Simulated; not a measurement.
# Field-gradient calculation of ZnHOF

The run: field-gradient calculation of ZnHOF (Pnma, 16 atoms in the cell). Method and program: DFT, PBE, plane waves, PAW, no spin polarisation.

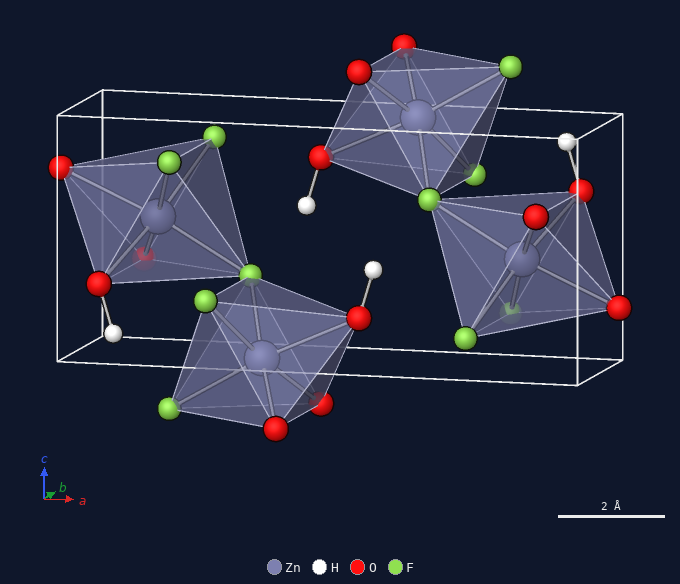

Figure 1. The structure (polyhedral view of the cell of the calculation, seen slightly off an axis; polyhedra are completed across the faces of the cell).

### Input file
```yaml
crystal:
  lattice:
    - [10.228, 0.0, 0.0]
    - [0.0, 3.1125, 0.0]
    - [0.0, 0.0, 4.7165]
  atoms:
    - { symbol: Zn, position: [0.1282436439, 0.75, 0.5248567626] }
    - { symbol: Zn, position: [0.3717563561, 0.25, 0.0248567626] }
    - { symbol: Zn, position: [0.6282436439, 0.75, 0.9751432374] }
    - { symbol: Zn, position: [0.8717563561, 0.25, 0.4751432374] }
    - { symbol: H, position: [0.9140842204, 0.75, 0.9036416829] }
    - { symbol: H, position: [0.5859157796, 0.25, 0.4036416829] }
    - { symbol: H, position: [0.4140842204, 0.75, 0.5963583171] }
    - { symbol: H, position: [0.0859157796, 0.25, 0.0963583171] }
    - { symbol: O, position: [0.4418175361, 0.75, 0.795238725] }
    - { symbol: O, position: [0.0581824639, 0.25, 0.295238725] }
    - { symbol: O, position: [0.9418175361, 0.75, 0.704761275] }
    - { symbol: O, position: [0.5581824639, 0.25, 0.204761275] }
    - { symbol: F, position: [0.1935595934, 0.25, 0.8019524629] }
    - { symbol: F, position: [0.3064404066, 0.75, 0.3019524629] }
    - { symbol: F, position: [0.6935595934, 0.25, 0.6980475371] }
    - { symbol: F, position: [0.8064404066, 0.75, 0.1980475371] }
kpoints:
  mp_grid: { grid: [2, 7, 5] }
scf:
  occupations: { method: fermi_dirac, width: 0.02 }
  convergence: { dr2_threshold: 0.0001 }
hamiltonian:
  xc: pbe
  pseudopotentials: { kind: paw, frozen_core: stored }
output:
  forces: true
  stress: true
  populations: true
  efg:
    quadrupole_moments_barn: { Zn: 0.122, H: 0.00285783, O: -0.02558 }
```

Hardware: 1 thread of AMD EPYC (Zen 5), 64 GiB of memory available, shared host.

Launched with:
```bash
dft run input.yaml --threads 1 --pin off --max-ram 3072MiB --backend cpu --events-out ev --progress --plain --runs-dir out
```

### The program's output
```
Warning: scf.convergence.dr2_threshold = 1e-4 eV is looser than this run's default, which is 1e-7 eV or tighter. The error in the forces grows as the threshold's square root, so leave the key out unless less accurate forces are enough
Warning: output.stress: scf.convergence.dr2_threshold = 1e-4 eV is looser than the 1.6e-9 eV advised for a printed stress (1e-10 eV for each atom of the cell: 16). What an SCF threshold leaves in a stress goes as its square root, and in the free energy as the threshold itself, and one threshold admits the most on a small cell: of the crystals measured, under no hybrid functional and no lock of the moments, on runs that ended without the residual-converged pass, on stresses that held no estimate of that error, the worst erred by over 100 MPa in a component at 1e-7 eV an atom and by under 5 at 1e-10. Set scf.convergence.dr2_threshold to 1.6e-9 eV or tighter. The threshold is an SCF's pass mark: one that does not reach it within its budget of iterations ends unconverged, or closes short of it on a stop that the run arms, and scf.convergence.dr2_threshold's page says what that costs each kind of run
Engine: dft, x86_64-unknown-linux-gnu
Pseudopotentials: kind: paw
Pseudopotential: Zn, paw, valence charge 12, recommended cutoff 420 eV (normal), Zn.paw
Pseudopotential: H, paw, valence charge 1, recommended cutoff 420 eV (normal), H.paw
Pseudopotential: O, paw, valence charge 6, recommended cutoff 420 eV (normal), O.paw
Pseudopotential: F, paw, valence charge 7, recommended cutoff 420 eV (normal), F.paw
Functional definition: PBE
  parameter kappa = 0.804
  parameter beta = 0.06672455060314922
  exchange = pbe_x(kappa = kappa, mu = beta*pi^2/3)
  correlation = pbe_c(beta = beta)
Crystal: 16 atoms, lattice volume = 150.148 Å³
Basis set: ecut = 420 eV, 2935 PW (Γ), exchange–correlation on 144×48×64 points (8 copies of the dense FFT grid, shifted against one another)
Bands: 68, of which v1, the nominal top of the filled ones, is band 52 counted from 1 (51 counted from 0)
Symmetry: 8 space group operations
Space group: Pnma (ITA 62), of the structure as read, at distance tolerance 5.3e-5 Å
k-points: 24 of 70
Non-local potential: Zn, projectors of the file, l = 0: 2, l = 1: 2, l = 2: 3, l = 3: 1
Non-local potential: H, projectors of the file, l = 0: 2, l = 1: 1
Non-local potential: O, projectors of the file, l = 0: 2, l = 1: 2, l = 2: 1
Non-local potential: F, projectors of the file, l = 0: 2, l = 1: 2, l = 2: 1
PAW form: soft (Blöchl's): semilocal exchange-correlation on the pseudo side does not see the compensation charge
PAW one-centre angular grid: Zn, 590 points (default); XC on 64 Gauss nodes
PAW one-centre angular grid: H, 110 points (default); XC on 64 Gauss nodes
PAW one-centre angular grid: O, 110 points (default); XC on 64 Gauss nodes
PAW one-centre angular grid: F, 110 points (default); XC on 64 Gauss nodes
Initial density: superposition of atomic densities (neutral atoms: chi_scale 0, normalization atom), corrected by the library's trained network
Initial wavefunctions: pseudopotential atomic-orbital guess
Functional: x = pbe(κ = 0.804, μ = 0.2195149727645171), c = pbe(β = 0.06672455060314922)
SCF iter   1: F=—  HF=-18847.338196 eV  |F-HF|=—  |Δ(HF+E_count)|=         —  Δρ=2.36e-3  dr2=8.10e-3  ethr=1.77e-3  ⟨swp⟩=6.1  Hψ=6994  notcnv=0  defer=16
preconditioner: auto → Resta (q_TF=auto, 2.566 Å⁻¹)  ε∞=4.7  [insulator: Δε(μ)=2.763 eV  Ē_g=15.960 eV  σ=0.020 eV  W_gap=1.00  n_scr=44 (ndim 8)  ℏωp=30.9 eV  f_vac=0.079  D(μ)=0.00/eV (n_scr^D=0)  ε∞_Penn≈4.7]
SCF iter   2: F=—  HF=-18847.334236 eV  |F-HF|=—  |Δ(HF+E_count)|=   3.96e-3  Δρ=1.11e-3  dr2=1.68e-3  ethr=7.79e-6  ⟨swp⟩=2.0  Hψ=3255  notcnv=0  defer=240
SCF iter   3: F=—  HF=-18847.332843 eV  |F-HF|=—  |Δ(HF+E_count)|=   1.39e-3  Δρ=4.90e-4  dr2=5.19e-4  ethr=1.61e-6  ⟨swp⟩=2.0  Hψ=2512  notcnv=0  defer=240
SCF iter   4: F=—  HF=-18847.332719 eV  |F-HF|=—  |Δ(HF+E_count)|=   1.24e-4  Δρ=1.88e-4  dr2=5.44e-5  ethr=4.99e-7  ⟨swp⟩=2.0  Hψ=2447  notcnv=0  defer=240
iter 5 did not close the SCF: its close was put off for the readings that it lacked (scf_convergence_deferred on its scf_iter line)
SCF iter   5: F=-18847.332701 eV  HF=-18847.332705 eV  |F-HF|=3.83e-6  |Δ(HF+E_count)|=   1.37e-5  Δρ=9.94e-5  dr2=1.22e-5  ethr=5.23e-8  ⟨swp⟩=2.6  Hψ=2437  notcnv=0  defer=240
SCF iter   6: F=-18847.332703 eV  HF=-18847.332703 eV  |F-HF|=2.40e-7  |Δ(HF+E_count)|=   1.59e-6  Δρ=3.26e-5  dr2=1.82e-6  ethr=1.18e-8  ⟨swp⟩=8.5  Hψ=8138  notcnv=0
SCF 1 converged in 6 iterations: F = -18847.332703 eV  dr2 = 1.82e-6
  greatest PAW one-centre occupation: 0.994 electrons in one spin orbital (limit 2), on the Zn atom at site 3 (counted from 0), in its partial waves of l = 2
```

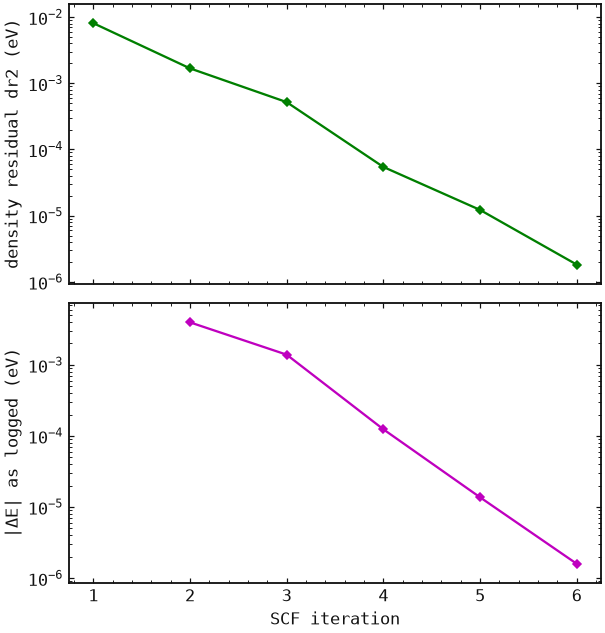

Figure 2. Convergence of the self-consistent field: density residual dr2 and size of the energy change against the SCF iteration. The residual falls at every step.

```
SCF converged after 6 iterations
Free energy (F): -18847.332703 eV
Harris-Foulkes:  -18847.332703 eV  (|F-HF|=2.40e-7)
Internal energy: -18847.332703 eV  (E = F + TS)
E sigma→0 (E₀):  -18847.332703 eV
Fermi energy:    6.079210 eV
--- Per-component energies (eV) ---
  E_band       = -157.137416
  E_kinetic    = 2109.209525
  E_local      = -11188.980117  (includes V_loc(G=0)·N_el)
  E_nonlocal   = 2986.945141
  E_hartree    = 4510.504150
  E_xc         = -1191.075392
  E_vxc        = -1030.317828  (∫ρ·V_xc dr)
  E_paw        = -8782.804895  (= ΣΔE_a)
  E_vpaw       = -2054.958466  (= ΣTr[D̂ρ^β])
  E_aug_tail   = 0.012049  (compensation charges beyond the density's cutoff)
  E_ewald      = -7291.143164
  E_smearing   = -0.000000  (= −TS)
  E_closure    = -0.000000  (closes the sum)
  Σ components = -18847.332703   (vs F -18847.332703, Δ=0.00e0)
--- Forces (eV/Å), atoms counted from 1 ---
  atom   1  Zn     0.00617776     0.00000000     0.00019746
  atom   2  Zn    -0.00617776     0.00000000     0.00019746
  atom   3  Zn     0.00617776     0.00000000    -0.00019746
  atom   4  Zn    -0.00617776     0.00000000    -0.00019746
  atom   5  H     -0.00866946     0.00000000    -0.01128656
  atom   6  H      0.00866946     0.00000000    -0.01128656
  atom   7  H     -0.00866946     0.00000000     0.01128656
  atom   8  H      0.00866946     0.00000000     0.01128656
  atom   9  O      0.01897548     0.00000000    -0.00771469
  atom  10  O     -0.01897548     0.00000000    -0.00771469
  atom  11  O      0.01897548     0.00000000     0.00771469
  atom  12  O     -0.01897548     0.00000000     0.00771469
  atom  13  F      0.00039793     0.00000000    -0.00807001
  atom  14  F     -0.00039793     0.00000000    -0.00807001
  atom  15  F      0.00039793     0.00000000     0.00807001
  atom  16  F     -0.00039793     0.00000000     0.00807001
  max |Σ_I F_I| component: 3.47e-18 eV/Å
--- Stress (GPa, compression-positive) ---
        5.444373       0.000000       0.000000
        0.000000       5.729236       0.000000
        0.000000       0.000000       3.068887
  P = ⅓ Tr σ = 4.7475 GPa (47.475 kbar)
--- PAW observables at the nuclei: V_zz in 10²¹ V/m², potentials from the cell's mean, atoms counted from 1 ---
  atom   1  Zn V_zz =    -2.488250   η = 0.0680   by run symmetry: allowed   C_q = -7.3402 MHz
            electrostatic potential = -3942.311742 V   contact ρ = none
  atom   2  Zn V_zz =    -2.488250   η = 0.0680   by run symmetry: allowed   C_q = -7.3402 MHz
            electrostatic potential = -3942.311742 V   contact ρ = none
  atom   3  Zn V_zz =    -2.488250   η = 0.0680   by run symmetry: allowed   C_q = -7.3402 MHz
            electrostatic potential = -3942.311742 V   contact ρ = none
  atom   4  Zn V_zz =    -2.488250   η = 0.0680   by run symmetry: allowed   C_q = -7.3402 MHz
            electrostatic potential = -3942.311742 V   contact ρ = none
  atom   5  H  V_zz =    +3.683641   η = 0.0021   by run symmetry: allowed   C_q = +0.2545 MHz
            electrostatic potential = -39.216103 V   contact ρ = none
  atom   6  H  V_zz =    +3.683641   η = 0.0021   by run symmetry: allowed   C_q = +0.2545 MHz
            electrostatic potential = -39.216103 V   contact ρ = none
  atom   7  H  V_zz =    +3.683641   η = 0.0021   by run symmetry: allowed   C_q = +0.2545 MHz
            electrostatic potential = -39.216103 V   contact ρ = none
  atom   8  H  V_zz =    +3.683641   η = 0.0021   by run symmetry: allowed   C_q = +0.2545 MHz
            electrostatic potential = -39.216103 V   contact ρ = none
  atom   9  O  V_zz =    +9.996538   η = 0.0281   by run symmetry: allowed   C_q = -6.1831 MHz
            electrostatic potential = -621.119973 V   contact ρ = none
  atom  10  O  V_zz =    +9.996538   η = 0.0281   by run symmetry: allowed   C_q = -6.1831 MHz
            electrostatic potential = -621.119973 V   contact ρ = none
  atom  11  O  V_zz =    +9.996538   η = 0.0281   by run symmetry: allowed   C_q = -6.1831 MHz
            electrostatic potential = -621.119973 V   contact ρ = none
  atom  12  O  V_zz =    +9.996538   η = 0.0281   by run symmetry: allowed   C_q = -6.1831 MHz
            electrostatic potential = -621.119973 V   contact ρ = none
  atom  13  F  V_zz =    -4.629428   η = 0.6482   by run symmetry: allowed
            electrostatic potential = -737.482514 V   contact ρ = none
  atom  14  F  V_zz =    -4.629428   η = 0.6482   by run symmetry: allowed
            electrostatic potential = -737.482514 V   contact ρ = none
  atom  15  F  V_zz =    -4.629428   η = 0.6482   by run symmetry: allowed
            electrostatic potential = -737.482514 V   contact ρ = none
  atom  16  F  V_zz =    -4.629428   η = 0.6482   by run symmetry: allowed
            electrostatic potential = -737.482514 V   contact ρ = none
--- Band table (eV; the first three rows and the last of 24) ---
  k-point 0: bands = ["-17.6388", "-17.6070", "-17.3330", "-17.3184", "-13.7737", "-13.6982", "-13.1929", "-13.1591", "-2.9774", "-2.6347", "-1.7566", "-1.5969", "-1.0561", "-0.6517", "-0.3214", "-0.2759", "-0.2435", "-0.2298", "-0.1886", "-0.0613", "0.0783", "0.2487", "0.3273", "0.3708", "0.5552", "0.7170", "0.7640", "0.8014", "0.8208", "0.8985", "0.9258", "0.9415", "0.9974", "1.0077", "1.3636", "1.7912", "1.8172", "1.8550", "1.9348", "2.1239", "2.2126", "2.2317", "2.2763", "2.3332", "2.8483", "3.1149", "3.4157", "4.1790", "4.2084", "4.3742", "4.6359", "4.7067", "7.4404", "9.7626", "10.1626", "12.1823", "12.9297", "13.5697", "14.3664", "14.5092", "15.1861", "15.7074", "15.7240", "16.2496", "16.9754", "17.2402", "17.5566", "17.6403"]
  k-point 1: bands = ["-17.6037", "-17.5766", "-17.3542", "-17.3434", "-13.7452", "-13.6795", "-13.2439", "-13.2179", "-2.8090", "-2.5618", "-1.7027", "-1.6511", "-1.0801", "-0.7527", "-0.4963", "-0.3320", "-0.3041", "-0.2481", "-0.2149", "0.0224", "0.0403", "0.2171", "0.4459", "0.5280", "0.5744", "0.6490", "0.7066", "0.7824", "0.8452", "0.8554", "0.9229", "0.9407", "1.0263", "1.0797", "1.4900", "1.5723", "1.6464", "1.9164", "1.9678", "2.0852", "2.0900", "2.2205", "2.3848", "2.4117", "2.9150", "3.0309", "3.7103", "4.1878", "4.1957", "4.3510", "4.5886", "4.6528", "8.0003", "9.9683", "10.4006", "11.8257", "12.4080", "13.1438", "13.9465", "14.1360", "14.9900", "15.4480", "16.3095", "16.6329", "17.1363", "17.1481", "17.7475", "17.8282"]
  k-point 2: bands = ["-17.5158", "-17.5002", "-17.4179", "-17.4126", "-13.6717", "-13.6415", "-13.3403", "-13.3335", "-2.5103", "-2.4377", "-1.6935", "-1.6428", "-1.0231", "-0.9473", "-0.6764", "-0.3470", "-0.3399", "-0.2635", "-0.2559", "-0.1468", "0.1899", "0.2217", "0.4595", "0.4693", "0.5792", "0.5952", "0.6132", "0.6535", "0.7833", "0.8798", "0.8849", "0.9107", "1.1209", "1.2379", "1.3755", "1.4533", "1.7479", "1.9541", "1.9678", "2.0579", "2.1494", "2.1813", "2.4327", "2.4619", "2.9792", "3.1600", "4.0191", "4.1558", "4.2304", "4.2965", "4.5178", "4.5465", "9.2257", "10.4514", "10.5798", "11.3854", "11.6416", "12.6010", "12.8621", "13.0086", "15.9349", "15.9521", "16.3968", "16.3972", "17.1493", "17.3060", "17.5815", "18.0391"]
  k-point 23: bands = ["-17.3585", "-17.3585", "-17.3377", "-17.3377", "-13.3236", "-13.3236", "-13.2479", "-13.2479", "-2.0506", "-2.0506", "-1.8395", "-1.8395", "-0.7038", "-0.7038", "-0.6329", "-0.6329", "-0.4502", "-0.4502", "-0.3941", "-0.3941", "0.2285", "0.2285", "0.3364", "0.3364", "0.5454", "0.5454", "0.6394", "0.6394", "0.9090", "0.9090", "0.9447", "0.9447", "1.1268", "1.1268", "1.2117", "1.2117", "1.3703", "1.3703", "1.4915", "1.4915", "1.8900", "1.8900", "2.0534", "2.0534", "2.7957", "2.7957", "3.0779", "3.0779", "3.9574", "3.9574", "4.0363", "4.0363", "11.7409", "11.7409", "12.1008", "12.1008", "13.6317", "13.6317", "14.2070", "14.2070", "15.4637", "15.4637", "15.9230", "15.9230", "16.5912", "16.5912", "17.0947", "17.0947"]
--- Löwdin populations: 16 sites ---
  site symbol       q [e]
     0     Zn     10.5127
     1     Zn     10.5127
     2     Zn     10.5127
     3     Zn     10.5127
     4      H      0.6177
     5      H      0.6177
     6      H      0.6177
     7      H      0.6177
     8      O      7.0079
     9      O      7.0079
    10      O      7.0079
    11      O      7.0079
    12      F      7.6837
    13      F      7.6837
    14      F      7.6837
    15      F      7.6837
  spilling = 0.006848 (of n_electrons = 104.000000)
```

### File populations.tsv
```
# site	symbol	l	j	q
# orbitals = lowdin
# n_electrons = 104.000000
# spilling = 0.006848
0	Zn	0_4S	-	0.523696
0	Zn	2_3D	-	9.988957
1	Zn	0_4S	-	0.523696
1	Zn	2_3D	-	9.988957
2	Zn	0_4S	-	0.523696
2	Zn	2_3D	-	9.988957
3	Zn	0_4S	-	0.523696
3	Zn	2_3D	-	9.988957
4	H	0_1S	-	0.617702
5	H	0_1S	-	0.617702
6	H	0_1S	-	0.617702
7	H	0_1S	-	0.617702
8	O	0_2S	-	1.730113
8	O	1_2P	-	5.277768
9	O	0_2S	-	1.730113
9	O	1_2P	-	5.277768
10	O	0_2S	-	1.730113
10	O	1_2P	-	5.277768
11	O	0_2S	-	1.730113
11	O	1_2P	-	5.277768
12	F	0_2S	-	1.946100
12	F	1_2P	-	5.737614
13	F	0_2S	-	1.946100
13	F	1_2P	-	5.737614
14	F	0_2S	-	1.946100
14	F	1_2P	-	5.737614
15	F	0_2S	-	1.946100
15	F	1_2P	-	5.737614
```

### Key numbers

```csv
quantity,value
outcome,converged
space group (tolerance 0.01 Å),Pnma (62)
electrons treated,104
free energy,−18847.3327 eV
Fermi energy,6.079 eV
gap on the k-point mesh,2.73 eV
pressure,4.75 GPa
field gradient V_zz (10²¹ V/m²),"Zn −2.49, Zn −2.49, Zn −2.49, Zn −2.49, H 3.68, H 3.68, H 3.68, H 3.68 (the first 8 of 16 sites)"
"largest force (length of the vector), held atoms and coordinates included",0.020 eV/Å
wall time,5.5 s
peak memory,0.57 GiB
```

### Notes

Settings chosen away from the usual ones: scf.convergence.dr2_threshold = 0.0001. These settings are looser than, or depart from, a standard set-up, so the numbers are not reference values for this system. The source structure is a doubtful database entry. The program warns: the SCF threshold is loose for the printed forces; the SCF threshold is looser than advised for the printed stress.
